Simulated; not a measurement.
# Where Zn_Al puts its levels in the gap of Al2O3 (R-3c)

Aim: at which Fermi levels does Zn_Al in Al2O3 (R-3c) change its charge? The model is a cell of 80 host atoms with 1 Al taken out and 1 Zn put in.

Method: place-levels on PBEsol runs: charge-transition levels and formation energies with image-charge correction and potential alignment at the atomic sites; PAW set soft_1.

Experimental background.

For Al2O3, alpha (corundum) (high-purity reference sample), “Multi-petahertz electron interference in Cr:Al2O3 solid-state material” (2018, pmc:5906618) quotes earlier work: band gap (optical band gap of host from absorption) 8.7 eV [literature value quoted for a high-purity sample; optical absorption edge, temperature …].

Report form: the programs' logs are mostly left out.

### 1. The structure

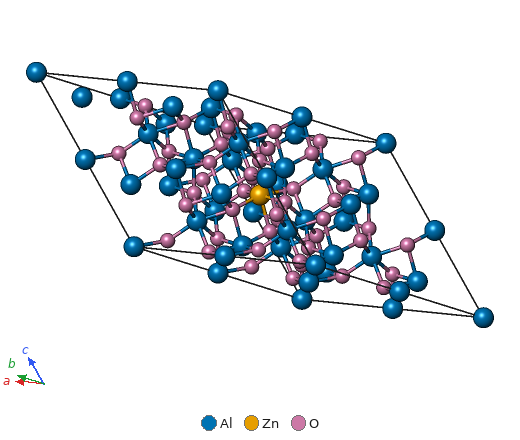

The starting structure, seen from a free direction (aluminium blue, zinc orange, oxygen pink). Bonds to atoms that aren't drawn are left out. Some periodic images of atoms are drawn too.

The cell holds 80 atoms: 31 Al, 1 Zn and 48 O. Its edges and angles: a = 10.278 Å, b = 10.278 Å, c = 10.278 Å, α = 55.3°, β = 55.3°, γ = 55.3°. It derives from Al2O3 (space group R-3c). Nearest the centre at fractional (0.426, 0.426, 0.426): Zn2 at 0.00 Å, O49 at 1.86 Å, O20 at 1.86 Å, O26 at 1.86 Å, O47 at 1.97 Å, O25 at 1.97 Å, O18 at 1.97 Å, Al1 at 2.66 Å.

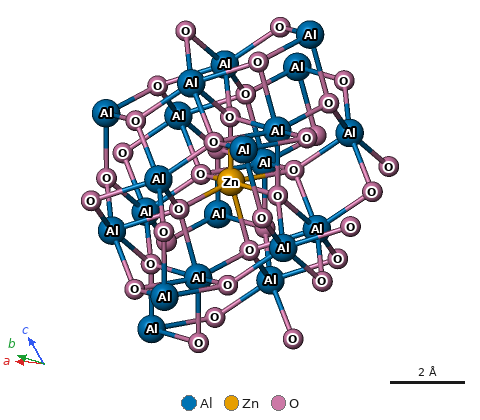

The atoms within 5 Å of the centre.

Coordinates:

The host's dielectric constants go in as inputs: (3.29, 3.29, 3.26) for the electrons alone, (9.66, 9.66, 11.75) with the ions, from a response run on this crystal (DFPT, PBEsol) at that run's own cell.

The cell's shortest repeat is 9.5 Å.

### 2. The runs of each charge state

Levels follow from differences of total energies between charge states, each relaxed by itself.

Random displacements of about 0.05 Å break the site symmetry at the start, so that the relaxation can reach a distorted minimum if there is one. Forces are taken at one point at (¼, ¼, ¼). The cell holds 1 electron more than the neutral one, with a uniform background that keeps it neutral on the whole.

The sampling was tested on the host first: at the k-points planned (1x1x1 shifted 0.25 0.25 0.25) its energy lies 0.004 eV an atom from the dense-mesh value, under the bound of 0.02 eV set for this test; that bounds the host's error, not the defect's.

One of the inputs; charge, spin and start change from state to state.

File qm1.relax/input.yaml:

```yaml
crystal:
  lattice:
    - [2.38665266, 1.37793456, 4.33762254]
    - [-2.38665266, 1.37793456, 4.33762254]
    - [0.0, -2.75586912, 4.33762254]
  atoms:
    - { symbol: Al, position: [0.6479532, 0.6479532, 0.6479532] }
    - { symbol: Al, position: [0.8520468, 0.8520468, 0.8520468] }
    - { symbol: Al, position: [0.1479532, 0.1479532, 0.1479532] }
    - { symbol: Al, position: [0.3520468, 0.3520468, 0.3520468] }
    - { symbol: O, position: [0.44416831, 0.05583169, 0.75] }
    - { symbol: O, position: [0.94416831, 0.25, 0.55583169] }
    - { symbol: O, position: [0.05583169, 0.75, 0.44416831] }
    - { symbol: O, position: [0.75, 0.44416831, 0.05583169] }
    - { symbol: O, position: [0.25, 0.55583169, 0.94416831] }
    - { symbol: O, position: [0.55583169, 0.94416831, 0.25] }
  supercell: [2, 2, 2]
  defects: [{ substitution: { at: 1, symbol: Zn } }]
total_charge: -1
basis:
  ecutwfc: 420
  xc_grid: 2
hamiltonian:
  xc: pbesol
  pseudopotentials: { kind: paw, paw: { folder: soft_1 }, xc_functional: pbe }
kpoints:
  mp_grid: { grid: [1, 1, 1], shift: [0.25, 0.25, 0.25] }
scf:
  occupations: { method: fixed }
  max_iter: 80
output:
  forces: true
  charged_corrections: { epsilon: [3.29, 3.29, 3.26], static_epsilon: [9.66, 9.66, 11.75] }
relax:
  f_tol: 0.02
  max_steps: 80
  random_displacement: { amplitude: 0.05, seed: 2268 }
checkpoint:
  write: "../qm1.relax.run"
  compress: false
  write_wavefunctions: true
  write_every: 100000
```

Command:

```console
$ dft run input.yaml --threads 4 --pin off --max-ram 7536MiB --backend cpu --events-out ev --progress --plain --runs-dir out
```

Defect states can disperse in a cell of this size, so the energy is taken again at a 2×2×2 shifted mesh, on the relaxed structure.

The run of this state that the levels use, under PBEsol:

File qm1.point/input.yaml:

```yaml
crystal:
  checkpoint: "../qm1.relax.run"
  host: checkpoint
total_charge: -1
basis:
  ecutwfc: 420
  xc_grid: 2
hamiltonian:
  xc: pbesol
  pseudopotentials: { kind: paw, paw: { folder: soft_1 }, xc_functional: pbe }
kpoints:
  mp_grid: { grid: [2, 2, 2], shift: [0.5, 0.5, 0.5] }
scf:
  occupations: { method: fermi_dirac, width: 0.01 }
  max_iter: 80
output:
  forces: true
  eigenvalues: true
  charged_corrections:
    epsilon: [3.29, 3.29, 3.26]
    static_epsilon: [9.66, 9.66, 11.75]
    defect_position: [0.426023, 0.426023, 0.426023]
  eigenstates: { localisation: true }
  populations: true
  band_densities: [{ bands: [v1, v1] }, { bands: [c1, c1] }]
  write_density: true
  write_potential: true
  volumetric_format: npy
checkpoint:
  read: "../qm1.relax.run"
  write: "../qm1.point.run"
  compress: false
  write_wavefunctions: false
  write_every: 100000
```

Relaxations under PBEsol at one point at (¼, ¼, ¼); times on 4 threads of Arm Neoverse V2, shared host:

```tsv
charge	moment (μB)	occupations	outcome	steps	largest displacement against the far atoms (Å)	time
−1	0	fixed	converged	6	0.18	44 s
0	1	fixed	converged	6	0.12	1.7 min
+1	0	fixed	converged	5	0.11	51 s
+1	2	fixed	converged	6	0.10	1.8 min
```

Single points under PBEsol at a 2×2×2 shifted mesh; times on 4 threads of Arm Neoverse V2, shared host:

```tsv
charge	moment (μB)	occupations	outcome	time
−1	0	fermi-dirac	converged	29 s
0	1	fermi-dirac	converged	2.4 min
+1	0	fermi-dirac	converged	57 s
+1	2	fermi-dirac	converged	2.2 min
```

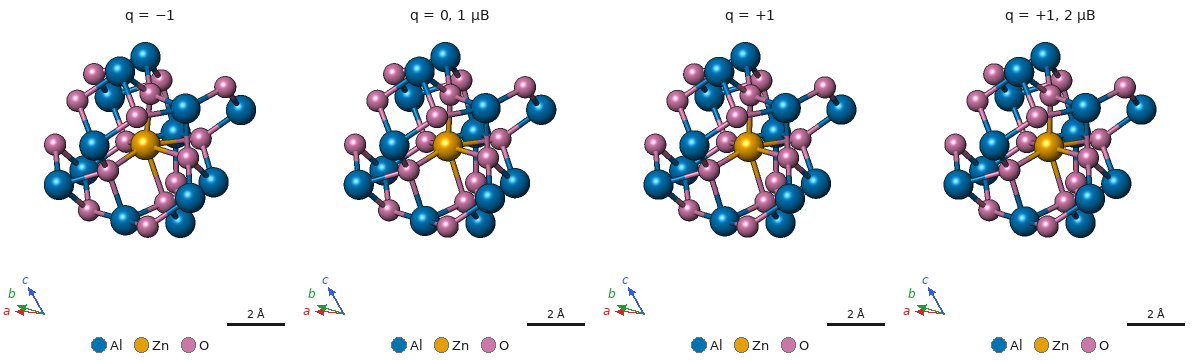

The structures near the centre after relaxation with PBEsol, by charge.

Distances (Å) from Zn2 to the nearest atoms after relaxation with PBEsol:

```tsv
charge	moment (μB)	1.	2.	3.	4.	5.	6.
−1	0	O 1.93	O 1.93	O 1.93	O 2.19	O 2.19	O 2.19
0	1	O 1.94	O 1.94	O 1.94	O 2.12	O 2.12	O 2.12
+1	0	O 1.94	O 1.94	O 1.94	O 2.09	O 2.09	O 2.09
+1	2	O 1.94	O 1.94	O 1.94	O 2.08	O 2.08	O 2.08
```

### 3. Placing the levels, PBEsol

A charged cell interacts with its images and the background, and its potential has another zero than the host's. place-levels removes the first by a point-charge model, screened by the static dielectric constant since the ions have relaxed around the charge, and the second by comparing potentials at atoms far from the defect.

The host is a run of the defect-free crystal in the same cutoffs, grids and k-points, so that basis and sampling errors cancel in part in the differences. The host is run in a cell of 10 atoms on a matching mesh. Its band edges are searched through the zone by a band path, so the gap is smaller than, or equal to, that on the mesh. Chemical potentials are energies per atom of Al (fcc) and Zn (hcp), run with the same functional and cutoff.

File levels.point.yaml:

```yaml
host:
  run: host.point.run
states: [qm1.point.run, q0_M1.point.run, qp1.point.run, qp1_M2.point.run]
geometry_from:
  qm1.point.run: qm1.relax.run
  q0_M1.point.run: q0_M1.relax.run
  qp1.point.run: qp1.relax.run
  qp1_M2.point.run: qp1_M2.relax.run
  host.point.run: host.relax.run
chemical_potentials:
  Al:
    energy: -524.554572
    dataset: <sha256 of the dataset>
  Zn:
    energy: -3280.905506
    dataset: "<sha256 of the dataset>"
epsilon: [3.29, 3.29, 3.26]
static_epsilon: [9.66, 9.66, 11.75]
vertical:
  - { from: qm1.point.run, to: qm1.point_neutral.run }
  - { from: qp1.point.run, to: qp1.point_neutral.run }
  - { from: qp1_M2.point.run, to: qp1_M2.point_neutral.run }
```

Command:

```console
$ dft place-levels levels.point.yaml -- --threads 4 --pin off --max-ram 7536MiB
```

Run time: 0.37 s. Hardware: 4 threads of Arm Neoverse V2, shared host.

Levels between the charges placed, in eV above the valence top:

```tsv
	gap (eV)	(+1/0)	(0/−1)
PBEsol	6.04	0.07	0.74
```

Corrections by state:

```tsv
charge	moment (μB)	image terms and alignment (eV)	band filling (eV)	ε used	over the lowest of its charge, as the program ranks them, band filling apart (eV)
+1	2.0	0.241	-	principal values (9.66, 9.66, 11.75)	0.000
0	1.0	0.000	-	-	0.000
−1	0.0	0.175	-	principal values (9.66, 9.66, 11.75)	0.000
+1	0.0	0.223	-	principal values (9.66, 9.66, 11.75)	0.106
```

The charged structures listed were also run neutral, and place-levels reads from each pair, by the potential or the spins, how wide the charge is by which they differ; that can be the carrier of either run.

```tsv
charge	rms radius (Å)	spread where it is widest against the cell (Å)	wide from (Å)	reading
+1	3.3	1.89	1.36	wide
−1	3.1	1.79	1.36	wide
```

The neutral runs of these pairs need not share the spin of the lowest neutral state, and very wide values only mean spread over the cell.

From the program's caveats on the states, each cut to its opening words:

- charge +1 (2 μB): it parts from the run at its places by a charge that spreads by about 1.9 Å along one vector (1.4 Å or more is wide), by its potential at epsilon [3.29, 3.29, [...]
- charge −1: it parts from the run at its places by a charge that spreads by about 1.8 Å along one vector (1.4 Å or more is wide), by its potential at epsilon [3.29, 3.29, [...]
- charge +1: it parts from the run at its places by a charge that spreads by about 1.7 Å along one vector (1.4 Å or more is wide), by the spins about the atoms, where the [...]

The host's formation energy from the elements is -3.093 eV per atom; it sets how far the chemical potentials can move.

Limit set by the element alone; other compounds of these elements are not counted. Chemical potentials from the elements' reference states: Al 0.00 eV, O -5.15 eV, Zn 0.00 eV. Formation energy by charge state (Al-rich; gap 6.04 eV):

```tsv
charge	at valence top (eV)	at conduction bottom (eV)	correction included (eV)
+1	6.11	12.14	0.24
0	6.18	6.18	0.00
−1	6.91	0.87	0.18
```

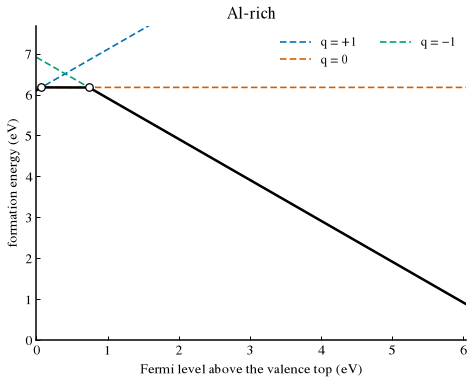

Formation energy against Fermi level; the thick line follows the lowest charge state and circles mark the transition levels.

Limit set by the element alone; other compounds of these elements are not counted. Chemical potentials from the elements' reference states: O 0.00 eV, Al -7.73 eV, Zn 0.00 eV. Formation energy by charge state (O-rich; gap 6.04 eV):

```tsv
charge	at valence top (eV)	at conduction bottom (eV)	correction included (eV)
+1	-1.63	4.41	0.24
0	-1.56	-1.56	0.00
−1	-0.82	-6.86	0.18
```

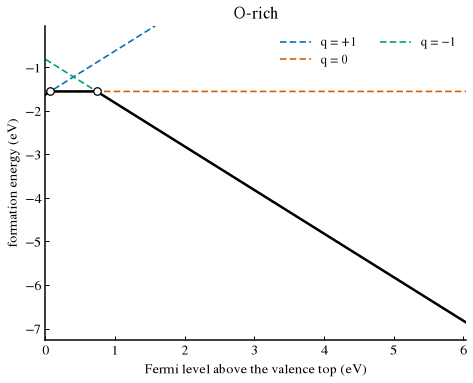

Formation energy against Fermi level; the thick line follows the lowest charge state and circles mark the transition levels.

The charge transition levels (eV, zero at the valence-band top of the host):

```tsv
	conduction bottom	valence top
Zn_Al	6.04	0.00
```

```tsv
	level	energy (eV)
Zn_Al	(+1/0)	0.07
Zn_Al	(0/−1)	0.74
```

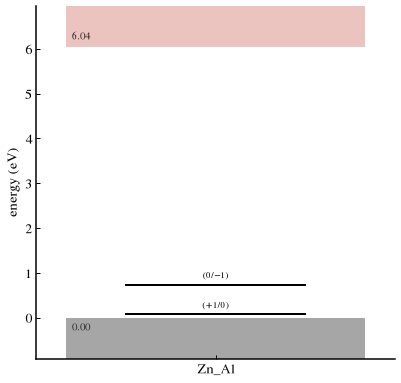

Charge transition levels. Shaded: valence and conduction bands.

### 4. The same at the relaxations' own k-points

The relaxations' own energies give the levels at their sampling, for comparison.

File levels.relax_mesh.yaml:

```yaml
host:
  run: host.relax.run
states: [qm1.relax.run, q0_M1.relax.run, qp1.relax.run, qp1_M2.relax.run]
chemical_potentials:
  Al:
    energy: -524.554572
    dataset: <sha256 of the dataset>
  Zn:
    energy: -3280.905506
    dataset: "<sha256 of the dataset>"
```

Command:

```console
$ dft place-levels levels.relax_mesh.yaml -- --threads 4 --pin off --max-ram 7536MiB
```

Elapsed: 0.11 s, on 4 threads.

Levels between neighbouring charges, in eV above the valence top:

```tsv
	gap (eV)	(+1/0)	(0/−1)
one point at (¼, ¼, ¼)	6.04	0.08	0.75
a 2×2×2 shifted mesh	6.04	0.07	0.74
```

Going from one point at (¼, ¼, ¼) to a 2×2×2 shifted mesh moves the levels that carry no band-filling term by up to 0.02 eV and formation energies against the elements by up to 0.03 eV.

### 5. What came out

```
gap of the host                                                          : 6.04 eV (PBEsol)
level (plus 1/0)                                                         : 0.07 eV above the valence top
level (0/minus 1)                                                        : 0.74 eV above the valence top
lowest of the charges placed, just above the valence top (0.02 eV)       : +1
lowest of the charges placed, just below the conduction bottom (0.02 eV) : −1
lowest formation energy at mid-gap of the charges run, Al-rich           : 3.89 eV
lowest formation energy at mid-gap of the charges run, O-rich            : -3.84 eV
```

Of the charges placed (−1, 0 and +1), the lowest changes at 0.07 eV (+1/0) and 0.74 eV (0/−1) above the valence top, in a gap of 6.04 eV. (+1/0) lies nearer to a band edge than the share of the finite-size correction in it (0.24 eV), and that correction holds for a localised charge alone. (+1/0) lies 0.07 eV from a band edge, less than the doubt on such levels. Charges above +1 and below −1 were not placed, so these runs say nothing of levels that involve them. States placed: +1 at 2 μB and 0 μB; 0 at 1 μB; −1 at 0 μB. Other spin states or structures, where not listed, weren't placed. Zn is taken at its element; compounds, which aren't counted here, bound the chemical potentials and would shift these formation energies. The lowest formation energy (O-rich) is negative across the gap, so the defect would form by itself: these chemical potentials lie beyond what competing compounds allow, or the host is unstable against it. Going from one point at (¼, ¼, ¼) to a 2×2×2 shifted mesh moves the levels that carry no band-filling term by up to 0.02 eV and formation energies against the elements by up to 0.03 eV. What this leaves open: PBEsol makes the gap too small and tends to spread out bound carriers; where a gas molecule sets a chemical potential or the host's formation energy, its binding is uncorrected.

Calculation against experiment:

| quantity | measured | PBEsol |
| --- | --- | --- |
| band gap (least gap of the host; the measured gap is an optical one, which needn't be the least gap) (eV) | 8.7 | 6.04 (-2.66 eV) |

Measured values from pmc:5906618 (2018).

Verdict: The band gap is off by -2.66 eV: a clear miss. Local and semilocal functionals usually give gaps below the measured ones. An optical gap can lie under the band gap by the exciton's binding. Zero-point and thermal motion shift the measured gap.

[Logs are printed without paths, hosts, clocks, repeated set-up lines and the standing remarks that a program may print on its own settings, such as how far it seeks lower states.]

[Hosts, paths, dates, database ids (printed as entryN), source tags and the programs' standing remarks are cut or masked in the printed files.]

[Where a table of states has a column of steps, it counts the stored structures, which are thinned; the runs took as many ionic steps or more.]

[A defect's name tells the site on which it was built; relaxed atoms can leave that site.]

[For some hosts the program warned that the k-mesh of the response run may be too coarse for force constants and the static dielectric constant; such warnings are not shown here.]
